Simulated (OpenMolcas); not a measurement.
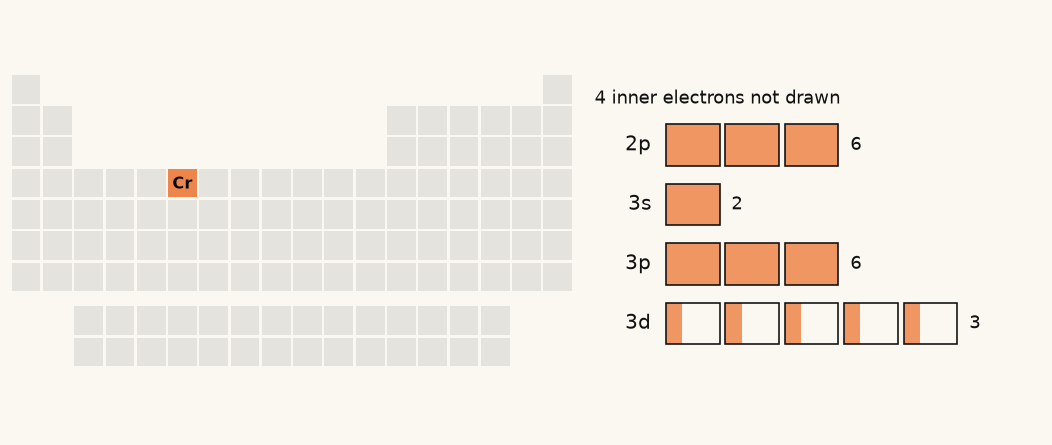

**Figure 1.** Left, the place of chromium in the periodic table; right, the outer shells of the leading configuration of the lowest level: a box for each of the 2l + 1 orbitals, shaded by the share of the shell that is filled, with the electron count at the right.

**Multiconfigurational calculation, with input and output: Cr³⁺**

System: Cr³⁺, among 6 point charges of −1.3 e at 1.99 Å, octahedron (Oh), whose field is part of the energies.
Method: state-averaged SS-CASPT2, IPEA shift 0.25, imaginary shift 0.1 hartree, closed shells 3s 3p correlated, active space 3 electrons in the shell 3d, basis ANO-RCC-VDZP, DKH2 scalar Hamiltonian, spin-orbit coupling by RASSI with atomic mean-field integrals (OpenMolcas).

### Input
```
&GATEWAY
Coord
1

Cr 0.0 0.0 0.0
Basis=ANO-RCC-VDZP
Group=XYZ
NoMove
AngMom=0.0 0.0 0.0
AMFI
XField
3 Angstrom 0
1.990000 0.000000 0.000000 -1.300000
0.000000 1.990000 0.000000 -1.300000
0.000000 0.000000 1.990000 -1.300000
&SEWARD
&RASSCF
FileOrb=start.orb
Symmetry=1
Spin=4
nActEl=3 0 0
Inactive=3 6
Ras2=5 0
CIRoot=10 10 1
SDav=10
CIMx=300
Iter=120 100
PrWF=0.3
OrbListing=Nothing
MaxOrb=0
>>> COPY $Project.JobIph JOB001
&RASSCF
FileOrb=start.orb
Symmetry=1
Spin=2
nActEl=3 0 0
Inactive=3 6
Ras2=5 0
CIRoot=40 40 1
SDav=40
CIMx=300
Iter=120 100
PrWF=0.3
OrbListing=Nothing
MaxOrb=0
>>> COPY $Project.JobIph JOB002
&RASSI
NrOfJobIphs=2 10 40
1 2 3 4 5 6 7 8 9 10
1 2 3 4 5 6 7 8 9 10 11 12 13 14 15 16 17 18 19 20 21 22 23 24 25 26 27
28 29 30 31 32 33 34 35 36 37 38 39 40
IphNames
JOB001
JOB002
EJob
SpinOrbit
DIPRint=1.0
SOCoupling=1000.0
Subsets=2
Property=9
'ANGMOM' 1 'ANGMOM' 2 'ANGMOM' 3 'MLTPL  1' 1 'MLTPL  1' 2 'MLTPL  1' 3
'AMFI' 1 'AMFI' 2 'AMFI' 3
SOProperty=3
'ANGMOM' 1 'ANGMOM' 2 'ANGMOM' 3
>>> COPY JOB001 $Project.JobIph
&CASPT2
Multistate=10 1 2 3 4 5 6 7 8 9 10
NoMult
Frozen=2 3
IPEA=0.25
Imaginary=0.1
MaxIter=60
WThr=0.0 0.3 0.05
PrWF=0.5
NoMix
>>> COPY JOB002 $Project.JobIph
&CASPT2
Multistate=40 1 2 3 4 5 6 7 8 9 10 11 12 13 14 15 16 17 18 19 20 21 22
23 24 25 26 27 28 29 30 31 32 33 34 35 36 37 38 39 40
NoMult
Frozen=2 3
IPEA=0.25
Imaginary=0.1
MaxIter=60
WThr=0.0 0.3 0.05
PrWF=0.5
NoMix
```

The file start.orb holds starting orbitals from an earlier step. A driver script formed the levels outside the program, from RASSI's spin-orbit matrix and the CASPT2 energies (for multi-state variants, the effective Hamiltonian), averaged over the components of each term or state. The log and the time are those of the CASPT2 step.

Hardware: 1 thread of Arm Neoverse V2, 24 GiB of memory available, shared host.

Run as:
```bash
OMP_NUM_THREADS=1 MOLCAS_MEM=1689 MOLCAS_PROJECT=a pymolcas a.inp > a.log  # once for each step of the input, in one work folder
```

### The program's output (extracts)
```
--- CASPT2 ---
Orbital specifications:
      -----------------------

      Symmetry species                           1   2
                                                ag  au
      Frozen orbitals                            2   3
      Inactive orbitals                          1   3
      Active orbitals                            5   0
      Secondary orbitals                         7  13
      Deleted orbitals                           0   0
      Number of basis functions                 15  19
Type of calculation                        SS-CASPT2
      Fock operator                              state-specific
      IPEA shift                                 0.25
      Real shift                                 0.00
      Imaginary shift                            0.10
      The input orbitals will be transformed to quasi-canonical
Reference energy:       -1054.0025245004
      E2 (Non-variational):      -0.2559301975
      Shift correction:          -0.0000800644
      E2 (Variational):          -0.2560102619
      Total energy:           -1054.2585347622
      Residual norm:              0.0000004708
      Reference weight:           0.95925
      Contributions to the CASPT2 correlation energy
      Active & Virtual Only:         -0.0162957709
      One Inactive Excited:          -0.1113268433
      Two Inactive Excited:          -0.1283075833
Reference energy:       -1053.9875294265
      E2 (Non-variational):      -0.2563025413
      Shift correction:          -0.0000811788
      E2 (Variational):          -0.2563837201
      Total energy:           -1054.2439131466
      Residual norm:              0.0000009891
      Reference weight:           0.95897
      Contributions to the CASPT2 correlation energy
      Active & Virtual Only:         -0.0161477503
      One Inactive Excited:          -0.1116751926
      Two Inactive Excited:          -0.1284795984
::    CASPT2 Root  1     Total energy:  -1054.25853476
::    CASPT2 Root  2     Total energy:  -1054.24391315
::    CASPT2 Root  3     Total energy:  -1054.24398956
::    CASPT2 Root  4     Total energy:  -1054.24430340
::    CASPT2 Root  5     Total energy:  -1054.23073793
::    CASPT2 Root  6     Total energy:  -1054.23001533
::    CASPT2 Root  7     Total energy:  -1054.23075691
::    CASPT2 Root  8     Total energy:  -1054.17418183
::    CASPT2 Root  9     Total energy:  -1054.17443833
::    CASPT2 Root 10     Total energy:  -1054.17480703
--- CASPT2 ---
Orbital specifications:
      -----------------------

      Symmetry species                           1   2
                                                ag  au
      Frozen orbitals                            2   3
      Inactive orbitals                          1   3
      Active orbitals                            5   0
      Secondary orbitals                         7  13
      Deleted orbitals                           0   0
      Number of basis functions                 15  19
Type of calculation                        SS-CASPT2
      Fock operator                              state-specific
      IPEA shift                                 0.25
      Real shift                                 0.00
      Imaginary shift                            0.10
      The input orbitals will be transformed to quasi-canonical
Reference energy:       -1053.9142931291
      E2 (Non-variational):      -0.2674722349
      Shift correction:          -0.0000996287
      E2 (Variational):          -0.2675718637
      Total energy:           -1054.1818649928
      Residual norm:              0.0000003665
      Reference weight:           0.95533
      Contributions to the CASPT2 correlation energy
      Active & Virtual Only:         -0.0206802887
      One Inactive Excited:          -0.1159859115
      Two Inactive Excited:          -0.1308060347
Reference energy:       -1053.9142931291
      E2 (Non-variational):      -0.2671941057
      Shift correction:          -0.0000993252
      E2 (Variational):          -0.2672934309
      Total energy:           -1054.1815865600
      Residual norm:              0.0000003621
      Reference weight:           0.95542
      Contributions to the CASPT2 correlation energy
      Active & Virtual Only:         -0.0206790057
      One Inactive Excited:          -0.1157112358
      Two Inactive Excited:          -0.1308038643
::    CASPT2 Root  1     Total energy:  -1054.18186499
::    CASPT2 Root  2     Total energy:  -1054.18158656
::    CASPT2 Root  3     Total energy:  -1054.17938103
::    CASPT2 Root  4     Total energy:  -1054.17929030
::    CASPT2 Root  5     Total energy:  -1054.17936109
::    CASPT2 Root  6     Total energy:  -1054.17720809
::    CASPT2 Root  7     Total energy:  -1054.17102724
::    CASPT2 Root  8     Total energy:  -1054.17087032
::    CASPT2 Root  9     Total energy:  -1054.17106364
::    CASPT2 Root 10     Total energy:  -1054.15472057
::    CASPT2 Root 11     Total energy:  -1054.15470211
::    CASPT2 Root 12     Total energy:  -1054.15456417
::    CASPT2 Root 13     Total energy:  -1054.15342242
::    CASPT2 Root 14     Total energy:  -1054.15339805
::    CASPT2 Root 15     Total energy:  -1054.15339399
::    CASPT2 Root 16     Total energy:  -1054.14755402
::    CASPT2 Root 17     Total energy:  -1054.14732775
::    CASPT2 Root 18     Total energy:  -1054.13904140
::    CASPT2 Root 19     Total energy:  -1054.13903869
::    CASPT2 Root 20     Total energy:  -1054.13969693
::    CASPT2 Root 21     Total energy:  -1054.13377142
::    CASPT2 Root 22     Total energy:  -1054.13388395
::    CASPT2 Root 23     Total energy:  -1054.13380448
::    CASPT2 Root 24     Total energy:  -1054.13607912
::    CASPT2 Root 25     Total energy:  -1054.13529120
::    CASPT2 Root 26     Total energy:  -1054.13593364
::    CASPT2 Root 27     Total energy:  -1054.11836776
::    CASPT2 Root 28     Total energy:  -1054.11835333
::    CASPT2 Root 29     Total energy:  -1054.08385484
::    CASPT2 Root 30     Total energy:  -1054.08106916
```

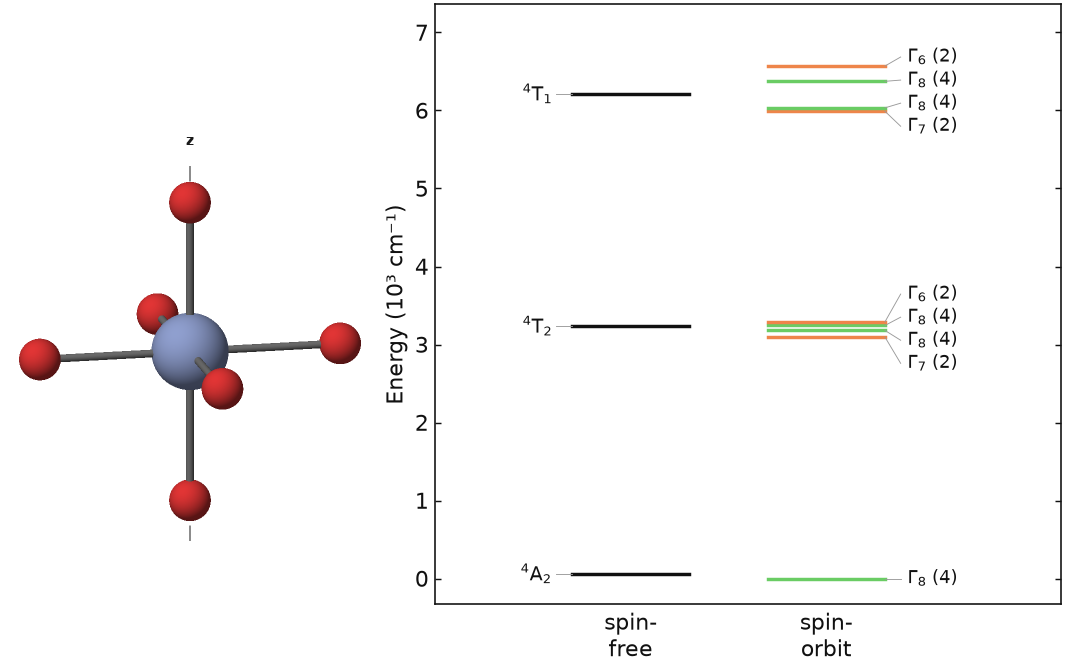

**Figure 2.** Cr³⁺ (3d³) among 6 point charges of −1.3 e at 1.99 Å, arranged as: octahedron (Oh), with its levels. Labels give the representation in O, Td, D4 or D3 as the site allows (double group for half-integer spin) where it could be assigned and, in brackets, the degeneracy; spin-free states, where drawn, share the zero of the spin-orbit levels. The ground level is Γ₈, 4-fold degenerate, 100 % from states of spin multiplicity 4. The next level lies at 3,090 cm⁻¹ (Γ₇). The lowest spin-free state is ⁴A₂, from the free-ion F term; of the same spin there follow at 3,170 cm⁻¹ (⁴T₂) and 6,150 cm⁻¹ (⁴T₁) above it.

### Key numbers

```
                                 quantity                value
                                  outcome            converged
      energy of the lowest spin-free term  −1054.25853 hartree
    energy of the lowest spin-orbit level  −1054.25880 hartree
                CASPT2 correlation energy      −0.2560 hartree
largest spread among components of a term           172.9 cm⁻¹
                  lowest reference weight                0.949
                                wall time                2.6 s
```

### Notes

The components of ²T2, which symmetry makes degenerate, are split by 173 cm⁻¹ in CASPT2, and those of 8 more by over 50 cm⁻¹. This is an artefact; the levels of such states rest on averages and are uncertain by about as much. Limits: point charges lack covalency, field too small at true ligand charges.
